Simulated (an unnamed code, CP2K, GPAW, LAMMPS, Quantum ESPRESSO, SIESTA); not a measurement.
## Running liquid dimethyl sulfoxide spread through a cell built with a gap at 340 K (190 atoms) with SIESTA

Aim: run liquid dimethyl sulfoxide spread through a cell built with a gap at 340 K (190 atoms) in SIESTA and see how near its forces come to a plane-wave reference.

Program: SIESTA 5.4.2. Level of theory: the method is named at each step. Results are calculated unless marked as measured.

## 1. Set-up

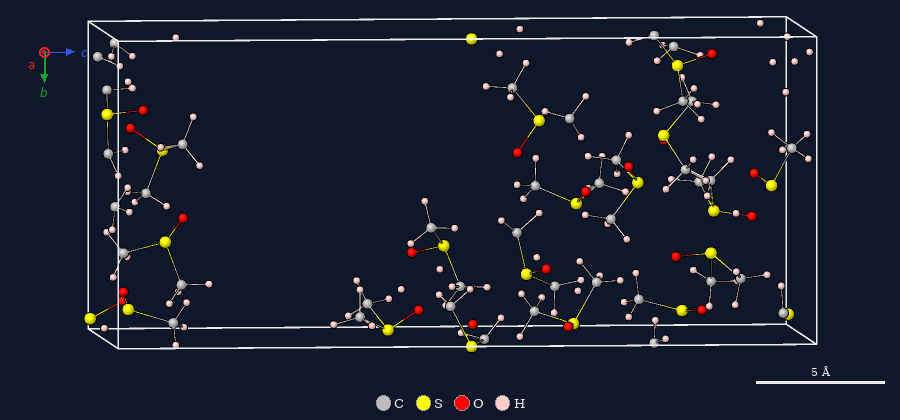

The cell as given, from the side, with the c axis across the page (carbon light grey, sulfur yellow, oxygen red, hydrogen pink). Bonds to atoms that aren't drawn are left out. Some periodic images of atoms are drawn too.

The cell holds 190 atoms: 38 C, 19 S, 19 O and 114 H. Cell: a = 12.050 Å, b = 12.050 Å, c = 27.432 Å, α = 90.0°, β = 90.0°, γ = 90.0°. 19 dimethyl sulfoxide placed at random, at 1.1 g/cm³, as a film with 12 Å of vacuum; overlaps pushed apart, then 10 ps at 390 K with MMFF94 bonds, angles, torsions, charges and radii (Halgren, J. Comput. Chem. 17, 490 (1996)) in harmonic and 12-6 forms. Snapshot after 20 ps at 340 K and fixed volume. The structure's axis is c.

The yardstick, on the same geometry:

- method: Kohn-Sham DFT, PBE, PAW, plane waves (unnamed code); cutoff 420 eV, Γ point, fermi-dirac smearing of 0.05 eV; PAW set soft_2
- r.m.s. force component: 0.8535 eV/Å
- longest force: 3.696 eV/Å
- gap (highest filled to lowest empty level): 3.613 eV
- SCF cycles: 10
- time: 76 s on 4 threads of Arm Neoverse V1, shared host
- CPU time: 4.8 min

## 2. PBE, DZP, shift 0.01 Ry, mesh 500 Ry

Method: Kohn-Sham DFT, PBE, PseudoDojo 0.4.1 norm-conserving pseudopotentials (converted to PSML), numerical atomic orbitals (DZP), diagonalisation.

The .psml files are PseudoDojo norm-conserving potentials that we converted to this format, checked against plane waves on the same files for H, C, O, Si, Ge and Ca alone.

Input file input.fdf:

```
SystemLabel cell
NumberOfAtoms 190
NumberOfSpecies 4
%block ChemicalSpeciesLabel
  1 6 C
  2 16 S
  3 8 O
  4 1 H
%endblock ChemicalSpeciesLabel
LatticeConstant 1.0 Ang
%block LatticeVectors
  12.05035 0.00000 0.00000
  0.00000 12.05035 0.00000
  0.00000 0.00000 27.43201
%endblock LatticeVectors
PAO.BasisSize DZP
PAO.EnergyShift 0.01 Ry
XC.Functional GGA
XC.Authors PBE
MeshCutoff 500 Ry
%block kgrid_Monkhorst_Pack
  1 0 0 0.0
  0 1 0 0.0
  0 0 1 0.0
%endblock kgrid_Monkhorst_Pack
SolutionMethod diagon
OccupationFunction FD
ElectronicTemperature 580 K
SCF.Mixer.Method Pulay
SCF.Mixer.Weight 0.15
SCF.Mixer.History 8
SCF.Mix Hamiltonian
MaxSCFIterations 300
SCF.DM.Tolerance 1e-04
SCF.H.Tolerance 1.0e-3 eV
WriteForces T
Write.HirshfeldPop T
Write.VoronoiPop T
Write.DM F
Write.H F
XML.Write F
AtomicCoordinatesFormat Fractional
%block AtomicCoordinatesAndAtomicSpecies
  0.60936 0.81945 0.70174 1
  0.63152 0.95190 0.66776 2
  0.56298 0.91539 0.61483 1
  0.75116 0.95409 0.65498 3
  0.64395 0.74863 0.67623 4
  0.52002 0.80359 0.71019 4
  0.66540 0.80996 0.73340 4
  0.60595 0.85582 0.59445 4
  0.55000 0.99827 0.59456 4
  0.48227 0.87582 0.62890 4
  0.45956 0.40109 0.00898 1
  0.52473 0.26911 0.00455 2
  0.39480 0.19830 0.00984 1
  0.58185 0.25273 0.05352 3
  0.51419 0.46948 0.02080 4
  0.39746 0.39348 0.03579 4
  0.41357 0.40568 0.97663 4
  0.33477 0.22290 0.98474 4
  0.36770 0.19453 0.04762 4
  0.41564 0.11814 0.99399 4
  0.53291 0.23798 0.84213 1
  0.48705 0.35140 0.80320 2
  0.57502 0.45704 0.83062 1
  0.36462 0.37410 0.80867 3
  0.62198 0.24162 0.84582 4
  0.50732 0.16126 0.82855 4
  0.50153 0.25162 0.87764 4
  0.65599 0.41946 0.83809 4
  0.53438 0.49596 0.86147 4
  0.58248 0.52026 0.80236 4
  0.29796 0.89652 0.77582 1
  0.29691 0.93361 0.83789 2
  0.25987 0.07714 0.82736 1
  0.40986 0.92434 0.86135 3
  0.36138 0.94920 0.75869 4
  0.21770 0.91019 0.75822 4
  0.32156 0.80904 0.77067 4
  0.26533 0.10620 0.86528 4
  0.17046 0.07857 0.81540 4
  0.31647 0.11955 0.80134 4
  0.63951 0.81635 0.86463 1
  0.74879 0.71791 0.85984 2
  0.84583 0.79455 0.89812 1
  0.78173 0.72616 0.80787 3
  0.66966 0.89570 0.86076 4
  0.62650 0.81702 0.90291 4
  0.57324 0.78389 0.84195 4
  0.92939 0.76694 0.88808 4
  0.82894 0.78408 0.93664 4
  0.83176 0.88108 0.89083 4
  0.28644 0.51875 0.71959 1
  0.39138 0.57741 0.68227 2
  0.33670 0.52262 0.62564 1
  0.50571 0.53101 0.69060 3
  0.30237 0.42976 0.72318 4
  0.20283 0.53953 0.70807 4
[... 130 atom lines left out ...]
  0.36498 0.88491 0.41494 4
  0.71158 0.94971 0.37575 4
  0.61050 0.95141 0.32525 4
  0.61661 0.83814 0.36266 4
%endblock AtomicCoordinatesAndAtomicSpecies
```

Command:

```
> OMP_NUM_THREADS=1 mpirun -np 4 siesta < input.fdf > output.txt
```

What it wrote:

```text
Version         : 5.4.2
reinit: System Name:
reinit: System Label: cell
initatom: Reading input for the pseudopotentials and atomic orbitals ----------
Species number:   1 Atomic number:    6 Label: C
Species number:   2 Atomic number:   16 Label: S
Species number:   3 Atomic number:    8 Label: O
Species number:   4 Atomic number:    1 Label: H
Ground state valence configuration (from tables):   2s02  2p02  3d00  4f00
Ground state valence configuration (from tables):   3s02  3p04  3d00  4f00
Ground state valence configuration (from tables):   2s02  2p04  3d00  4f00
Ground state valence configuration (from tables):   1s01  2p00  3d00  4f00
---- Processing specs for species: C
GGA--PBE XC_GGA_X_PBE--XC_GGA_C_PBE pb
---- Processing specs for species: S
GGA--PBE XC_GGA_X_PBE--XC_GGA_C_PBE pb
---- Processing specs for species: O
GGA--PBE XC_GGA_X_PBE--XC_GGA_C_PBE pb
---- Processing specs for species: H
GGA--PBE XC_GGA_X_PBE--XC_GGA_C_PBE pb
C pseudopotential only contains V_ls up to l=1 -- lmxkb reset.
S pseudopotential only contains V_ls up to l=2 -- lmxkb reset.
O pseudopotential only contains V_ls up to l=2 -- lmxkb reset.
H pseudopotential only contains V_ls up to l=1 -- lmxkb reset.
Using PAO.SplitTailNorm
%block ChemicalSpeciesLabel
    1    6 C                       # Species index, atomic number, species label
    2   16 S                       # Species index, atomic number, species label
    3    8 O                       # Species index, atomic number, species label
    4    1 H                       # Species index, atomic number, species label
%endblock ChemicalSpeciesLabel
%block PAO.Basis                 # Define Basis set
C                     2                    # Species label, number of l-shells
 n=2   0   2                         # n, l, Nzeta
   4.484      3.048
   1.000      1.000
 n=2   1   2 P   1                   # n, l, Nzeta, Polarization, NzetaPol
   5.436      3.692
[...]
S                     2                    # Species label, number of l-shells
 n=3   0   2                         # n, l, Nzeta
[...]
n=3   1   2 P   1                   # n, l, Nzeta, Polarization, NzetaPol
[...]
O                     2                    # Species label, number of l-shells
 n=2   0   2                         # n, l, Nzeta
[...]
n=2   1   2 P   1                   # n, l, Nzeta, Polarization, NzetaPol
[...]
H                     1                    # Species label, number of l-shells
 n=1   0   2 P   1                   # n, l, Nzeta, Polarization, NzetaPol
   5.233      3.529
   1.000      1.000
%endblock PAO.Basis
coor:   Atomic-coordinates input format  =     Fractional
siesta: System type = bulk
initatomlists: Number of atoms, orbitals, and projectors:    190  1558  1463
siesta: ******************** Simulation parameters ****************************
Total number of electrons:   494.000000
Total ionic charge:   494.000000
 Kpoints in:            1 . Kpoints trimmed:            1
siesta: k-grid: Number of k-points = 1
siesta: k-points from Monkhorst-Pack grid
siesta: k-cutoff (effective) =     6.025 Ang
siesta: k-point supercell and displacements
siesta: k-grid:     1     0     0      0.000
siesta: k-grid:     0     1     0      0.000
siesta: k-grid:     0     0     1      0.000
                     ====================================
                        Single-point calculation
                     ====================================
outcell: Unit cell vectors (Ang):
       12.050350    0.000000    0.000000
        0.000000   12.050350    0.000000
        0.000000    0.000000   27.432010
outcell: Cell vector modules (Ang)   :   12.050350   12.050350   27.432010
outcell: Cell angles (23,13,12) (deg):     90.0000     90.0000     90.0000
outcell: Cell volume (Ang**3)        :   3983.4278
Gamma-point calculation with multiply-connected orbital pairs
Gamma-point calculation with multiply-connected orbital pairs
Folding of H and S implicitly performed
Folding of H and S implicitly performed
new_DM -- step:     1
Initializing Density Matrix...
Attempting to read DM from file... Failed...
DM filled with atomic data:
InitMesh: MESH = 180 x 180 x 384 = 12441600
InitMesh: Mesh cutoff (required, used) =   500.000   541.563 Ry
stepf: Fermi-Dirac step function
        iscf     Eharris(eV)        E_KS(eV)     FreeEng(eV)     dDmax    Ef(eV) dHmax(eV)
   scf:    1   -22093.147108   -22160.344558   -22160.344558  1.947717 -3.372685  9.222964
   scf:    2   -22264.970133   -22217.566930   -22217.566930  0.073704 -3.001153  4.935144
   scf:    3   -22254.828237   -22247.774128   -22247.774128  0.090225 -2.812829  2.070751
[...]
scf:   11   -22249.475492   -22249.475488   -22249.475488  0.000260 -2.777740  0.003556
   scf:   12   -22249.475490   -22249.475489   -22249.475489  0.000059 -2.777655  0.000602
SCF Convergence by DM+H criterion
max |DM_out - DM_in|         :     0.0000591342
max |H_out - H_in|      (eV) :     0.0006018163
SCF cycle converged after 12 iterations
Using DM_out to compute the final energy and forces
siesta: E_KS(eV) =           -22249.4755
siesta: E_KS - E_eggbox =    -22249.4755
siesta: Atomic forces (eV/Ang):
     1    0.747034   -1.394702   -1.863982
     2   -0.514498   -0.211707    2.510790
     3   -3.455209    1.719986    0.416031
[...]
189    0.045970    0.802863   -0.986655
   190    0.315634   -1.507306    0.273689
----------------------------------------
   Tot    0.007084    0.002375   -0.001921
----------------------------------------
   Max    3.739513
   Res    1.040427    sqrt( Sum f_i^2 / 3N )
----------------------------------------
   Max    3.739513    constrained
Stress tensor Voigt[x,y,z,yz,xz,xy] (kbar):      -17.90      -16.78      -22.14        0.87        2.57       -0.36
(Free)E + p*V (eV/cell)   -22202.3927
Target enthalpy (eV/cell)   -22249.4755
siesta: Program's energy decomposition (eV):
siesta: Ebs     =     -6093.456225
siesta: Eions   =     36973.543116
siesta: Ena     =      9421.340541
siesta: Ekin    =     13809.192623
siesta: Enl     =     -1070.327092
siesta: DEna    =      -357.957498
siesta: DUscf   =        62.493412
siesta: Ex      =     -6585.253846
siesta: Ec      =      -555.420514
siesta: Exc     =     -7140.674359
siesta: Eharris =    -22249.475490
siesta: Etot    =    -22249.475489
siesta: FreeEng =    -22249.475489
siesta: Final energy (eV):
siesta:  Band Struct. =   -6093.456225
siesta:       Kinetic =   13809.192623
siesta:       Hartree =   45746.783891
siesta:         Exch. =   -6585.253846
siesta:         Corr. =    -555.420514
siesta:   Exch.-corr. =   -7140.674359
siesta:  Ion-electron = -103541.587120
siesta:       Ion-ion =   28876.809476
siesta:         Total =  -22249.475489
siesta:         Fermi =      -2.777655
siesta: Stress tensor (static) (eV/Ang**3):
siesta:    -0.011170   -0.000224    0.001605
siesta:    -0.000224   -0.010472    0.000542
siesta:     0.001605    0.000542   -0.013817
siesta: Cell volume =       3983.427824 Ang**3
siesta: Pressure (static):
siesta:                Solid            Molecule  Units
siesta:           0.00012873          0.00027552  Ry/Bohr**3
siesta:           0.01181966          0.02529695  eV/Ang**3
siesta:          18.93718561         40.53018939  kBar
    Orbital volume contribution        =          54.578672 eV
    (Free)E + p_basis*V_orbitals       =      -22194.896817 eV
    (Free)Eharris+ p_basis*V_orbitals  =      -22194.896818 eV
Hirshfeld Atomic Populations:
Atom #   charge [q] valence [e]  Species
     1    -0.091659    4.091659  C
     2     0.282835    5.717165  S
     3    -0.087299    4.087299  C
     4    -0.301219    6.301219  O
     5     0.024119    0.975881  H
     6     0.028512    0.971488  H
     7     0.029466    0.970534  H
[...]
11    -0.096832    4.096832  C
    12     0.316381    5.683619  S
[...]
14    -0.309275    6.309275  O
[...]
22     0.289168    5.710832  S
[...]
24    -0.268461    6.268461  O
[...]
--------------------
 Total     0.000009
Voronoi Atomic Populations:
Atom #   charge [q] valence [e]  Species
[...]
172     0.334573    5.665427  S
[...]
174    -0.384873    6.384873  O
[...]
181    -0.047961    4.047961  C
   182     0.332651    5.667349  S
   183    -0.049445    4.049445  C
   184    -0.336038    6.336038  O
[...]
189     0.031115    0.968885  H
   190     0.021205    0.978795  H
--------------------
 Total     0.000008
```

Banners, paths, timers and routine set-up lines are dropped from the logs unmarked, and long logs keep their key lines alone; longer cuts are marked.

Against the reference:

| Property | Result |
| --- | --- |
| r.m.s. force component | 1.04 eV/Å |
| r.m.s. difference of force components | 391.9 meV/Å |
| longest difference of force vectors | 1098 meV/Å |
| force difference over r.m.s. force | 45.92 % |
| slope of forces against the reference's | 1.138 |
| correlation of force components | 0.9332 |
| gap (highest filled to lowest empty level) | 4.019 eV |
| gap difference | 0.4059 eV |

This run lies far from the reference in forces at the same functional.

Length of the force difference by element (eV/Å):

```tsv
element	atoms	mean	most
C	38	0.53	0.84
H	114	0.68	1.0
O	19	0.83	1.1
S	19	0.66	0.94
```

Levels nearest the highest filled one (eV from it): -0.55, -0.52, -0.48, -0.41, -0.40, -0.35, -0.32, -0.28, -0.28, -0.22, -0.17, 0.00, 4.02, 4.10, 4.17, 4.23, 4.26, 4.32, 4.34, 4.35, 4.36, 4.43, 4.46, 4.48.

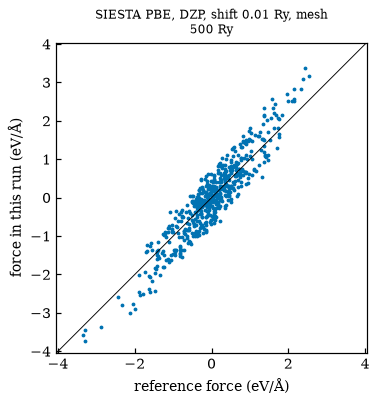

Force components against those of the reference; the line marks equality.

A closer look about S92, one of the 19 S atoms: 10 atoms, nearest first, numbered in the order of the input, with positions taken from that point.

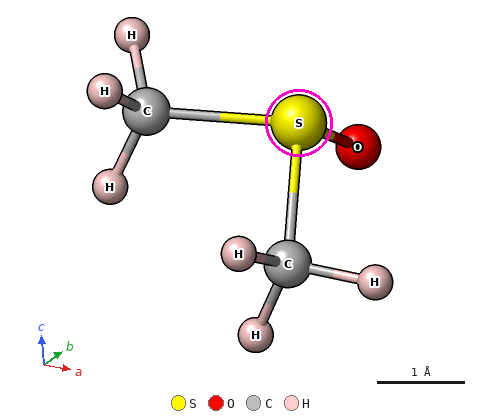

The atoms of the table, within 2.5 Å (arrows a, b, c point along x, y, z); some may hide others; the central atom is ringed.

```tsv
atom	x	y	z	distance (Å)	bonds	Hirshfeld charge (e)	Fx	Fy	Fz (eV/Å)
S92	0.00	0.00	0.00	0.00	3	0.30	1.10	-0.69	0.03
O94	-0.07	1.25	-0.85	1.51	1	-0.29	-0.38	0.45	-0.19
C93	-1.59	-0.76	0.16	1.77	4	-0.10	-1.17	2.53	1.82
C91	0.62	-1.33	-1.12	1.84	4	-0.10	-1.12	0.05	0.79
H97	1.62	-1.03	-1.29	2.31	1	0.02	2.33	0.46	-0.43
H100	-2.25	0.02	0.68	2.35	1	0.01	0.67	-0.74	-0.33
H99	-2.00	-1.02	-0.76	2.37	1	0.03	-1.00	-0.69	-2.51
H98	-1.54	-1.63	0.79	2.38	1	0.04	0.27	-1.15	0.92
H96	0.63	-2.30	-0.58	2.46	1	0.03	-0.18	-0.22	-0.16
H95	0.12	-1.36	-2.10	2.51	1	0.03	-0.51	-0.13	-0.04
```

Forces lie 46 % from the reference's.

## 3. PBE, SZP, shift 0.01 Ry, mesh 500 Ry

Method: Kohn-Sham DFT, PBE, PseudoDojo 0.4.1 norm-conserving pseudopotentials (converted to PSML), numerical atomic orbitals (SZP), diagonalisation.

Edit input.fdf of step 2 so:

```diff
@@ -15,3 +15,3 @@
 %endblock LatticeVectors
-PAO.BasisSize DZP
+PAO.BasisSize SZP
 PAO.EnergyShift 0.01 Ry
```

Command:

```
> OMP_NUM_THREADS=1 mpirun -np 2 siesta < input.fdf > output.txt
```

What it wrote:

```text
Version         : 5.4.2
reinit: System Name:
reinit: System Label: cell
initatom: Reading input for the pseudopotentials and atomic orbitals ----------
Species number:   1 Atomic number:    6 Label: C
Species number:   2 Atomic number:   16 Label: S
Species number:   3 Atomic number:    8 Label: O
Species number:   4 Atomic number:    1 Label: H
Ground state valence configuration (from tables):   2s02  2p02  3d00  4f00
Ground state valence configuration (from tables):   3s02  3p04  3d00  4f00
Ground state valence configuration (from tables):   2s02  2p04  3d00  4f00
Ground state valence configuration (from tables):   1s01  2p00  3d00  4f00
---- Processing specs for species: C
GGA--PBE XC_GGA_X_PBE--XC_GGA_C_PBE pb
---- Processing specs for species: S
[... lines left out ...]
stepf: Fermi-Dirac step function
        iscf     Eharris(eV)        E_KS(eV)     FreeEng(eV)     dDmax    Ef(eV) dHmax(eV)
[... lines left out ...]
SCF Convergence by DM+H criterion
[... lines left out ...]
SCF cycle converged after 12 iterations
[... lines left out ...]
   Max    4.627641
[... lines left out ...]
   Max    4.627641    constrained
Stress tensor Voigt[x,y,z,yz,xz,xy] (kbar):      -54.20      -47.70      -56.78        1.26        0.70       -2.15
[... lines left out ...]
siesta: FreeEng =    -22140.109066
[... lines left out ...]
siesta:         Corr. =    -559.005996
siesta:   Exch.-corr. =   -7021.805602
siesta:  Ion-electron = -102740.666535
siesta:       Ion-ion =   28876.809476
siesta:         Total =  -22140.109066
siesta:         Fermi =      -2.438466
siesta: Stress tensor (static) (eV/Ang**3):
siesta:    -0.033829   -0.001345    0.000436
siesta:    -0.001345   -0.029773    0.000786
siesta:     0.000436    0.000786   -0.035442
siesta: Cell volume =       3983.427824 Ang**3
siesta: Pressure (static):
siesta:                Solid            Molecule  Units
siesta:           0.00035958          0.00061675  Ry/Bohr**3
siesta:           0.03301467          0.05662772  eV/Ang**3
siesta:          52.89532597         90.72760869  kBar
    Orbital volume contribution        =          46.612401 eV
    (Free)E + p_basis*V_orbitals       =      -22093.496665 eV
    (Free)Eharris+ p_basis*V_orbitals  =      -22093.496667 eV
Hirshfeld Atomic Populations:
Atom #   charge [q] valence [e]  Species
     1    -0.120765    4.120765  C
     2     0.254403    5.745597  S
     3    -0.110421    4.110421  C
     4    -0.273136    6.273136  O
     5     0.031357    0.968643  H
     6     0.033444    0.966556  H
     7     0.036526    0.963474  H
[...]
11    -0.121141    4.121141  C
    12     0.287367    5.712633  S
[...]
14    -0.270386    6.270386  O
[...]
22     0.262002    5.737998  S
[...]
24    -0.250786    6.250786  O
[...]
--------------------
 Total    -0.000009
Voronoi Atomic Populations:
Atom #   charge [q] valence [e]  Species
[...]
172     0.377785    5.622215  S
[...]
174    -0.350440    6.350440  O
[...]
181    -0.027611    4.027611  C
   182     0.388468    5.611532  S
   183    -0.026430    4.026430  C
   184    -0.334270    6.334270  O
[...]
189     0.007943    0.992057  H
   190     0.005956    0.994044  H
--------------------
 Total    -0.000009
```

Numbers from this run, and their distance from the reference:

```
r.m.s. force component                           : 1.53 eV/Å
r.m.s. difference of force components            : 1103 meV/Å
longest difference of force vectors              : 2956 meV/Å
force difference over r.m.s. force               : 129.2 %
slope of forces against the reference's          : 1.272
correlation of force components                  : 0.7096
gap (highest filled to lowest empty level) : 3.885 eV
gap difference                                   : 0.2724 eV
```

This is a coarse setting, run to see what it loses.

Against the first run (46 %), the force difference from the reference is 129 %, with 1140 basis functions against 1558: the smaller basis costs accuracy.

[end of part 1 of 2]

[Also dropped from logs without a mark: logging warnings of Python, and SIESTA's first energy breakdown and zero terms.]

[Logs are printed without paths, hosts, clocks, repeated set-up lines and the standing remarks that a program may print on its own settings, such as how far it seeks lower states.]

[Hosts, paths, dates, database ids (printed as entryN), source tags and the programs' standing remarks are cut or masked in the printed files.]

[The MMFF94 radii named for the starting cell were scaled by 0.96; in molecules described by MMFF94, hydrogen bound to N, O or S took a small fixed 12-6 site in their place.]

[This study's Quantum ESPRESSO runs used version 7.5.]
